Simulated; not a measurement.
**AlBH (quartet): PBE, r2SCAN, PBE0, B3LYP, wB97X-V over vertical spin and charge gaps and displaced geometries, 6-31G**

Aim: run AlBH (quartet) with these functionals over vertical spin and charge gaps and displaced geometries, and hold them against the top wave-function level at the same points.

Computed with an electronic-structure code, Gaussian basis. Level: 6-31G, all electrons in the functionals.

Plan: PBE, r2SCAN, PBE0, B3LYP, wB97X-V, at charge 0, quartet; charge 0, doublet; charge 0, sextet; charge 1, triplet; charge 1, quintet; displaced geometry v1; displaced geometry v2 (not every functional at every point).

20 further runs of the same task are left out: 8 that didn't finish, 12 set aside as unsound or not needed.

## (1) The geometry

The geometry is a PBE0/def2-TZVP stationary point (not a proven minimum).

3 atoms, charge 0, spin multiplicity 4.

Atoms are counted from 1 here; the program's logs count them from 0.

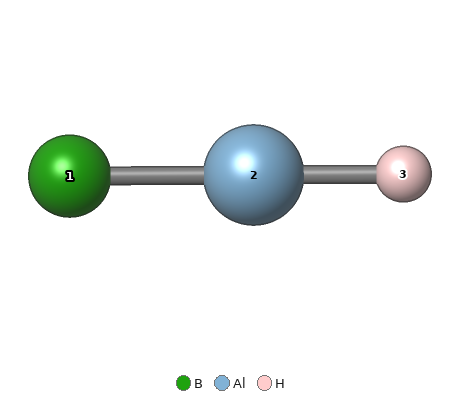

The geometry (boron green, aluminium light blue, hydrogen pink); atoms are numbered from 1 in the order of the file.

No dispersion term is added; wB97X-V holds VV10 nonlocal correlation. B3LYP takes the VWN-RPA correlation.

The geometry shown and the zero of energy belong to the point charge 0, quartet. The yardstick, FCI, and other wave-function levels (R restricted, U unrestricted, valence and pair active spaces) come from earlier runs.

## (2) PBE, charge 0, quartet

in.yaml

```yaml
crystal:
  periodic: [false, false, false]
  atoms:
    - {symbol: B, position_ang: [0.000000, 0.000000, 1.817000]}
    - {symbol: Al, position_ang: [0.000000, 0.000000, -0.120000]}
    - {symbol: H, position_ang: [0.000000, 0.000000, -1.697000]}
basis:
  gaussian: {orbitals: 6-31G}
magnetization: {spin_polarized: true, initial_magnetization: 3}
hamiltonian: {xc: {name: PBE}}
output: {orbitals: {seedname: orbitals}}
```

On the command line:

```
> dft run in.yaml --threads 1 --pin off --events-out ev --progress --plain --max-ram 2393MiB
```

The log of the run, shortened:

```text
Functional definition: PBE
  name "PBE"
  cite "Perdew, Burke & Ernzerhof, Phys. Rev. Lett. 77, 3865 (1996) doi:10.1103/PhysRevLett.77.3865"
  parent pbe
[...]
296 factors; integrals over basis functions are off by at most 1.3e-4 eV
[...]
mean field -7278.38301366 eV, -267.4756422867 hartree, gradient 8.9e-5 eV, S^2 3.751424; 0 other end points of the search recorded, 0 dependent functions left out
reference -7278.38305461 eV, -267.4756437917 hartree; 11, 8 occupied and 13, 16 virtual orbitals, 296 factors
Total energy: -7278.38305461 eV, -267.4756437917 hartree
```

Wall time 0.97 s (1 thread of Arm Neoverse N1, shared host).

From the report: ⟨S²⟩ of the determinant 3.751 (pure quartet: 3.75).

## (3) PBE, charge 0, doublet

Edit in.yaml of step 2 so:

```diff
@@ -8,3 +8,3 @@
   gaussian: {orbitals: 6-31G}
-magnetization: {spin_polarized: true, initial_magnetization: 3}
+magnetization: {spin_polarized: true, initial_magnetization: 1}
 hamiltonian: {xc: {name: PBE}}
```

The command is unchanged.

The log of the run, shortened:

```text
Functional definition: PBE
  name "PBE"
  cite "Perdew, Burke & Ernzerhof, Phys. Rev. Lett. 77, 3865 (1996) doi:10.1103/PhysRevLett.77.3865"
  parent pbe
[...]
296 factors; integrals over basis functions are off by at most 1.3e-4 eV
[...]
mean field -7277.80141432 eV, -267.4542689054 hartree, gradient 7.7e-6 eV, S^2 1.687896; 23 other end points of the search recorded, 0 dependent functions left out
reference -7277.80145132 eV, -267.4542702650 hartree; 10, 9 occupied and 14, 15 virtual orbitals, 296 factors
Total energy: -7277.80145132 eV, -267.4542702650 hartree
```

Run time: 11 s. Hardware: 1 thread of Arm Neoverse N1, shared host.

From the report: ⟨S²⟩ of the determinant 1.688 (pure doublet: 0.75). The determinant is far from a pure spin state, so its energy mixes those of several spin states (harmless only where they are near-degenerate, as at dissociation).

From charge 0, quartet: +0.582 eV.

## (4) PBE, charge 0, sextet

Edit in.yaml of step 3 so:

```diff
@@ -8,3 +8,3 @@
   gaussian: {orbitals: 6-31G}
-magnetization: {spin_polarized: true, initial_magnetization: 1}
+magnetization: {spin_polarized: true, initial_magnetization: 5}
 hamiltonian: {xc: {name: PBE}}
```

Same command.

The log of the run, shortened:

```text
Functional definition: PBE
  name "PBE"
  cite "Perdew, Burke & Ernzerhof, Phys. Rev. Lett. 77, 3865 (1996) doi:10.1103/PhysRevLett.77.3865"
  parent pbe
[...]
296 factors; integrals over basis functions are off by at most 1.3e-4 eV
[...]
mean field -7271.75924623 eV, -267.2322233234 hartree, gradient 3.1e-7 eV, S^2 8.750622; 3 other end points of the search recorded, 0 dependent functions left out
reference -7271.75928508 eV, -267.2322247513 hartree; 12, 7 occupied and 12, 17 virtual orbitals, 296 factors
Total energy: -7271.75928508 eV, -267.2322247513 hartree
```

Run time: 1.9 s. Hardware: 1 thread of Arm Neoverse N1, shared host.

From the report: ⟨S²⟩ of the determinant 8.751 (pure sextet: 8.75).

From charge 0, quartet: +6.624 eV.

## (5) PBE, charge 1, triplet

Edit in.yaml of step 4 so:

```diff
@@ -8,3 +8,4 @@
   gaussian: {orbitals: 6-31G}
-magnetization: {spin_polarized: true, initial_magnetization: 5}
+total_charge: 1
+magnetization: {spin_polarized: true, initial_magnetization: 2}
 hamiltonian: {xc: {name: PBE}}
```

The command is unchanged.

The log of the run, shortened:

```text
Functional definition: PBE
  name "PBE"
  cite "Perdew, Burke & Ernzerhof, Phys. Rev. Lett. 77, 3865 (1996) doi:10.1103/PhysRevLett.77.3865"
  parent pbe
[...]
296 factors; integrals over basis functions are off by at most 1.3e-4 eV
[...]
mean field -7270.28950372 eV, -267.1782112823 hartree, gradient 4.7e-5 eV, S^2 2.000483; 4 other end points of the search recorded, 0 dependent functions left out
reference -7270.28954433 eV, -267.1782127749 hartree; 10, 8 occupied and 14, 16 virtual orbitals, 296 factors
Total energy: -7270.28954433 eV, -267.1782127749 hartree
```

Run time: 2.5 s. Hardware: 1 thread of Arm Neoverse N1, shared host.

From the report: ⟨S²⟩ of the determinant 2.000 (pure triplet: 2.00).

From charge 0, quartet: +8.094 eV.

## (6) PBE, charge 1, quintet

Edit in.yaml of step 5 so:

```diff
@@ -9,3 +9,3 @@
 total_charge: 1
-magnetization: {spin_polarized: true, initial_magnetization: 2}
+magnetization: {spin_polarized: true, initial_magnetization: 4}
 hamiltonian: {xc: {name: PBE}}
```

Launched as before.

The log of the run, shortened:

```text
Functional definition: PBE
  name "PBE"
  cite "Perdew, Burke & Ernzerhof, Phys. Rev. Lett. 77, 3865 (1996) doi:10.1103/PhysRevLett.77.3865"
  parent pbe
[...]
296 factors; integrals over basis functions are off by at most 1.3e-4 eV
[...]
mean field -7266.34344151 eV, -267.0331961712 hartree, gradient 2.3e-5 eV, S^2 6.002558; 0 other end points of the search recorded, 0 dependent functions left out
reference -7266.34348547 eV, -267.0331977866 hartree; 11, 7 occupied and 13, 17 virtual orbitals, 296 factors
Total energy: -7266.34348547 eV, -267.0331977866 hartree
```

It took 0.96 s on 1 thread of Arm Neoverse N1, shared host.

From the report: ⟨S²⟩ of the determinant 6.003 (pure quintet: 6.00).

From charge 0, quartet: +12.040 eV.

## (7) PBE, displaced geometry v1

in.yaml

```yaml
crystal:
  periodic: [false, false, false]
  atoms:
    - {symbol: B, position_ang: [-0.015433, -0.009008, 1.838640]}
    - {symbol: Al, position_ang: [-0.016266, -0.025151, -0.109513]}
    - {symbol: H, position_ang: [0.031698, 0.034159, -1.729127]}
basis:
  gaussian: {orbitals: 6-31G}
magnetization: {spin_polarized: true, initial_magnetization: 3}
hamiltonian: {xc: {name: PBE}}
output: {orbitals: {seedname: orbitals}}
```

Launched as before.

The log of the run, shortened:

```text
Functional definition: PBE
  name "PBE"
  cite "Perdew, Burke & Ernzerhof, Phys. Rev. Lett. 77, 3865 (1996) doi:10.1103/PhysRevLett.77.3865"
  parent pbe
[...]
296 factors; integrals over basis functions are off by at most 1.3e-4 eV
[...]
mean field -7278.39218962 eV, -267.4759794970 hartree, gradient 2.0e-5 eV, S^2 3.751440; 0 other end points of the search recorded, 0 dependent functions left out
reference -7278.39223035 eV, -267.4759809938 hartree; 11, 8 occupied and 13, 16 virtual orbitals, 296 factors
Total energy: -7278.39223035 eV, -267.4759809938 hartree
```

Wall time 0.93 s (1 thread of Arm Neoverse N1, shared host).

From the report: ⟨S²⟩ of the determinant 3.751 (pure quartet: 3.75).

From charge 0, quartet: -0.009 eV.

## (8) PBE, displaced geometry v2

in.yaml

```yaml
crystal:
  periodic: [false, false, false]
  atoms:
    - {symbol: B, position_ang: [0.084376, 0.005225, 1.811998]}
    - {symbol: Al, position_ang: [-0.080498, 0.013599, -0.113409]}
    - {symbol: H, position_ang: [-0.003878, -0.018825, -1.698589]}
basis:
  gaussian: {orbitals: 6-31G}
magnetization: {spin_polarized: true, initial_magnetization: 3}
hamiltonian: {xc: {name: PBE}}
output: {orbitals: {seedname: orbitals}}
```

Same command.

The log of the run, shortened:

```text
Functional definition: PBE
  name "PBE"
  cite "Perdew, Burke & Ernzerhof, Phys. Rev. Lett. 77, 3865 (1996) doi:10.1103/PhysRevLett.77.3865"
  parent pbe
[...]
296 factors; integrals over basis functions are off by at most 1.3e-4 eV
[...]
mean field -7278.37483253 eV, -267.4753416358 hartree, gradient 2.0e-5 eV, S^2 3.751460; 0 other end points of the search recorded, 0 dependent functions left out
reference -7278.37487299 eV, -267.4753431228 hartree; 11, 8 occupied and 13, 16 virtual orbitals, 296 factors
Total energy: -7278.37487299 eV, -267.4753431228 hartree
```

It took 0.94 s on 1 thread of Arm Neoverse N1, shared host.

From the report: ⟨S²⟩ of the determinant 3.751 (pure quartet: 3.75).

From charge 0, quartet: +0.008 eV.

## (9) r2SCAN, charge 0, quartet

in.yaml

```yaml
crystal:
  periodic: [false, false, false]
  atoms:
    - {symbol: B, position_ang: [0.000000, 0.000000, 1.817000]}
    - {symbol: Al, position_ang: [0.000000, 0.000000, -0.120000]}
    - {symbol: H, position_ang: [0.000000, 0.000000, -1.697000]}
basis:
  gaussian: {orbitals: 6-31G}
magnetization: {spin_polarized: true, initial_magnetization: 3}
hamiltonian: {xc: {name: r2SCAN}}
```

The command is unchanged.

The log of the run, shortened:

```text
Functional definition: r2SCAN
  name "r2SCAN"
  cite "Furness, Kaplan, Ning, Perdew & Sun, J. Phys. Chem. Lett. 11, 8208 (2020) doi:10.1021/acs.jpclett.0c02405"
  cite "Furness, Kaplan, Ning, Perdew & Sun, J. Phys. Chem. Lett. 11, 9248 (2020) doi:10.1021/acs.jpclett.0c03077"
  parent r2scan
[...]
296 factors; integrals over basis functions are off by at most 1.3e-4 eV
[...]
mean field -7282.20263844 eV, -267.6160109084 hartree, gradient 4.2e-5 eV, S^2 3.753934; 0 other end points of the search recorded, 0 dependent functions left out
reference -7282.20265339 eV, -267.6160114580 hartree; 11, 8 occupied and 13, 16 virtual orbitals, 296 factors
Total energy: -7282.20265339 eV, -267.6160114580 hartree
```

Run time: 2.6 s. Hardware: 1 thread of Arm Neoverse N1, shared host.

From the report: ⟨S²⟩ of the determinant 3.754 (pure quartet: 3.75).

## (10) r2SCAN, charge 0, doublet

Edit in.yaml of step 9 so:

```diff
@@ -8,3 +8,4 @@
   gaussian: {orbitals: 6-31G}
-magnetization: {spin_polarized: true, initial_magnetization: 3}
+magnetization: {spin_polarized: true, initial_magnetization: 1}
 hamiltonian: {xc: {name: r2SCAN}}
+output: {forces: true}
```

The command is unchanged.

The log of the run:

```text
Functional definition: r2SCAN
  name "r2SCAN"
  cite "Furness, Kaplan, Ning, Perdew & Sun, J. Phys. Chem. Lett. 11, 8208 (2020) doi:10.1021/acs.jpclett.0c02405"
  cite "Furness, Kaplan, Ning, Perdew & Sun, J. Phys. Chem. Lett. 11, 9248 (2020) doi:10.1021/acs.jpclett.0c03077"
  parent r2scan
  parameter k0 = 0.174
  parameter k1 = 0.065
  parameter a1 = 4.9479
  exchange = r2scan_x(k0 = k0, k1 = k1, a1 = a1)
  correlation = r2scan_c
296 factors; integrals over basis functions are off by at most 1.3e-4 eV
mean field evaluation 1: about -7279.2708 eV, gradient 1.2e1 eV
mean field evaluation 2: about -7266.0116 eV, gradient 3.1e1 eV
mean field evaluation 4: about -7281.4835 eV, gradient 2.3e0 eV
mean field evaluation 8: about -7281.5494 eV, gradient 2.7e-2 eV
mean field evaluation 16: about -7281.5494 eV, gradient 2.0e-5 eV
mean field evaluation 32: about -7281.5437 eV, gradient 7.0e-1 eV
mean field evaluation 64: about -7279.2708 eV, gradient 1.2e1 eV
mean field evaluation 96: about -7280.7815 eV, gradient 8.5e-7 eV
mean field evaluation 128: about -7281.5275 eV, gradient 6.0e-1 eV
mean field evaluation 160: about -7280.7859 eV, gradient 2.5e-1 eV
mean field -7281.54940297 eV, -267.5920049477 hartree, gradient 2.1e-8 eV, S^2 1.753718; 16 other end points of the search recorded, 0 dependent functions left out
the calculation of the forces begins
reference -7281.54941784 eV, -267.5920054941 hartree; 10, 9 occupied and 14, 15 virtual orbitals, 296 factors
Total energy: -7281.54941784 eV, -267.5920054941 hartree
Atom 0 at     0.000000     0.000000     1.817000 Å, force    -0.000000    -0.000000     0.655120 eV/Å
Atom 1 at     0.000000     0.000000    -0.120000 Å, force     0.000000     0.000000    -0.476108 eV/Å
Atom 2 at     0.000000     0.000000    -1.697000 Å, force    -0.000000    -0.000000    -0.179012 eV/Å
Dipole moment:    -0.000000    -0.000000    -0.239682 e Å
```

Run time: 23 s. Hardware: 1 thread of Arm Neoverse N1, shared host.

From the report: ⟨S²⟩ of the determinant 1.754 (pure doublet: 0.75). The determinant is far from a pure spin state, so its energy mixes those of several spin states (harmless only where they are near-degenerate, as at dissociation).

From charge 0, quartet: +0.653 eV.

## (11) r2SCAN, charge 0, sextet

Edit in.yaml of step 10 so:

```diff
@@ -8,4 +8,3 @@
   gaussian: {orbitals: 6-31G}
-magnetization: {spin_polarized: true, initial_magnetization: 1}
+magnetization: {spin_polarized: true, initial_magnetization: 5}
 hamiltonian: {xc: {name: r2SCAN}}
-output: {forces: true}
```

Same command.

The log of the run, shortened:

```text
Functional definition: r2SCAN
  name "r2SCAN"
  cite "Furness, Kaplan, Ning, Perdew & Sun, J. Phys. Chem. Lett. 11, 8208 (2020) doi:10.1021/acs.jpclett.0c02405"
  cite "Furness, Kaplan, Ning, Perdew & Sun, J. Phys. Chem. Lett. 11, 9248 (2020) doi:10.1021/acs.jpclett.0c03077"
  parent r2scan
[...]
296 factors; integrals over basis functions are off by at most 1.3e-4 eV
[...]
mean field -7275.59580664 eV, -267.3732143181 hartree, gradient 7.3e-6 eV, S^2 8.752187; 4 other end points of the search recorded, 0 dependent functions left out
reference -7275.59582085 eV, -267.3732148403 hartree; 12, 7 occupied and 12, 17 virtual orbitals, 296 factors
Total energy: -7275.59582085 eV, -267.3732148403 hartree
```

Wall time 6 s (1 thread of Arm Neoverse N1, shared host).

From the report: ⟨S²⟩ of the determinant 8.752 (pure sextet: 8.75).

From charge 0, quartet: +6.607 eV.

## (12) r2SCAN, charge 1, triplet

Edit in.yaml of step 11 so:

```diff
@@ -8,3 +8,4 @@
   gaussian: {orbitals: 6-31G}
-magnetization: {spin_polarized: true, initial_magnetization: 5}
+total_charge: 1
+magnetization: {spin_polarized: true, initial_magnetization: 2}
 hamiltonian: {xc: {name: r2SCAN}}
```

Launched as before.

The log of the run, shortened:

```text
Functional definition: r2SCAN
  name "r2SCAN"
  cite "Furness, Kaplan, Ning, Perdew & Sun, J. Phys. Chem. Lett. 11, 8208 (2020) doi:10.1021/acs.jpclett.0c02405"
  cite "Furness, Kaplan, Ning, Perdew & Sun, J. Phys. Chem. Lett. 11, 9248 (2020) doi:10.1021/acs.jpclett.0c03077"
  parent r2scan
[...]
296 factors; integrals over basis functions are off by at most 1.3e-4 eV
[...]
mean field -7274.05831494 eV, -267.3167125402 hartree, gradient 1.1e-5 eV, S^2 2.001239; 4 other end points of the search recorded, 0 dependent functions left out
reference -7274.05832892 eV, -267.3167130540 hartree; 10, 8 occupied and 14, 16 virtual orbitals, 296 factors
Total energy: -7274.05832892 eV, -267.3167130540 hartree
```

It took 6 s on 1 thread of Arm Neoverse N1, shared host.

From the report: ⟨S²⟩ of the determinant 2.001 (pure triplet: 2.00).

From charge 0, quartet: +8.144 eV.

## (13) r2SCAN, charge 1, quintet

Edit in.yaml of step 12 so:

```diff
@@ -9,3 +9,3 @@
 total_charge: 1
-magnetization: {spin_polarized: true, initial_magnetization: 2}
+magnetization: {spin_polarized: true, initial_magnetization: 4}
 hamiltonian: {xc: {name: r2SCAN}}
```

The command is unchanged.

The log of the run, shortened:

```text
Functional definition: r2SCAN
  name "r2SCAN"
  cite "Furness, Kaplan, Ning, Perdew & Sun, J. Phys. Chem. Lett. 11, 8208 (2020) doi:10.1021/acs.jpclett.0c02405"
  cite "Furness, Kaplan, Ning, Perdew & Sun, J. Phys. Chem. Lett. 11, 9248 (2020) doi:10.1021/acs.jpclett.0c03077"
  parent r2scan
[...]
296 factors; integrals over basis functions are off by at most 1.3e-4 eV
[...]
mean field -7270.14436504 eV, -267.1728775345 hartree, gradient 2.1e-5 eV, S^2 6.006479; 0 other end points of the search recorded, 0 dependent functions left out
reference -7270.14438033 eV, -267.1728780962 hartree; 11, 7 occupied and 13, 17 virtual orbitals, 296 factors
Total energy: -7270.14438033 eV, -267.1728780962 hartree
```

Run time: 2.4 s. Hardware: 1 thread of Arm Neoverse N1, shared host.

From the report: ⟨S²⟩ of the determinant 6.006 (pure quintet: 6.00).

From charge 0, quartet: +12.058 eV.

## (14) r2SCAN, displaced geometry v1

in.yaml

```yaml
crystal:
  periodic: [false, false, false]
  atoms:
    - {symbol: B, position_ang: [-0.015433, -0.009008, 1.838640]}
    - {symbol: Al, position_ang: [-0.016266, -0.025151, -0.109513]}
    - {symbol: H, position_ang: [0.031698, 0.034159, -1.729127]}
basis:
  gaussian: {orbitals: 6-31G}
magnetization: {spin_polarized: true, initial_magnetization: 3}
hamiltonian: {xc: {name: r2SCAN}}
```

Launched as before.

The log of the run, shortened:

```text
Functional definition: r2SCAN
  name "r2SCAN"
  cite "Furness, Kaplan, Ning, Perdew & Sun, J. Phys. Chem. Lett. 11, 8208 (2020) doi:10.1021/acs.jpclett.0c02405"
  cite "Furness, Kaplan, Ning, Perdew & Sun, J. Phys. Chem. Lett. 11, 9248 (2020) doi:10.1021/acs.jpclett.0c03077"
  parent r2scan
[...]
296 factors; integrals over basis functions are off by at most 1.3e-4 eV
[...]
mean field -7282.20357826 eV, -267.6160454461 hartree, gradient 2.1e-5 eV, S^2 3.754030; 0 other end points of the search recorded, 0 dependent functions left out
reference -7282.20359316 eV, -267.6160459939 hartree; 11, 8 occupied and 13, 16 virtual orbitals, 296 factors
Total energy: -7282.20359316 eV, -267.6160459939 hartree
```

It took 2.5 s on 1 thread of Arm Neoverse N1, shared host.

From the report: ⟨S²⟩ of the determinant 3.754 (pure quartet: 3.75).

From charge 0, quartet: -0.001 eV.

## (15) r2SCAN, displaced geometry v2

in.yaml

```yaml
crystal:
  periodic: [false, false, false]
  atoms:
    - {symbol: B, position_ang: [0.084376, 0.005225, 1.811998]}
    - {symbol: Al, position_ang: [-0.080498, 0.013599, -0.113409]}
    - {symbol: H, position_ang: [-0.003878, -0.018825, -1.698589]}
basis:
  gaussian: {orbitals: 6-31G}
magnetization: {spin_polarized: true, initial_magnetization: 3}
hamiltonian: {xc: {name: r2SCAN}}
output: {forces: true}
```

Same command.

The log of the run:

```text
Functional definition: r2SCAN
  name "r2SCAN"
  cite "Furness, Kaplan, Ning, Perdew & Sun, J. Phys. Chem. Lett. 11, 8208 (2020) doi:10.1021/acs.jpclett.0c02405"
  cite "Furness, Kaplan, Ning, Perdew & Sun, J. Phys. Chem. Lett. 11, 9248 (2020) doi:10.1021/acs.jpclett.0c03077"
  parent r2scan
  parameter k0 = 0.174
  parameter k1 = 0.065
  parameter a1 = 4.9479
  exchange = r2scan_x(k0 = k0, k1 = k1, a1 = a1)
  correlation = r2scan_c
296 factors; integrals over basis functions are off by at most 1.3e-4 eV
mean field evaluation 1: about -7281.1621 eV, gradient 1.0e1 eV
mean field evaluation 2: about -7278.1374 eV, gradient 1.8e1 eV
mean field evaluation 4: about -7282.1931 eV, gradient 5.6e-1 eV
mean field evaluation 8: about -7282.1938 eV, gradient 1.2e-2 eV
mean field evaluation 16: about -7282.1938 eV, gradient 1.9e-5 eV
mean field -7282.19379764 eV, -267.6156860150 hartree, gradient 1.9e-5 eV, S^2 3.754040; 0 other end points of the search recorded, 0 dependent functions left out
the calculation of the forces begins
reference -7282.19381260 eV, -267.6156865648 hartree; 11, 8 occupied and 13, 16 virtual orbitals, 296 factors
Total energy: -7282.19381260 eV, -267.6156865648 hartree
Atom 0 at     0.084376     0.005225     1.811998 Å, force    -0.000562     0.007759     0.665336 eV/Å
Atom 1 at    -0.080498     0.013599    -0.113409 Å, force     0.066144    -0.018877    -0.576318 eV/Å
Atom 2 at    -0.003878    -0.018825    -1.698589 Å, force    -0.065583     0.011118    -0.089018 eV/Å
Dipole moment:    -0.035392     0.003557    -0.260385 e Å
```

Wall time 2.8 s (1 thread of Arm Neoverse N1, shared host).

From the report: ⟨S²⟩ of the determinant 3.754 (pure quartet: 3.75).

From charge 0, quartet: +0.009 eV.

(Part 1 of 3 ends here.)
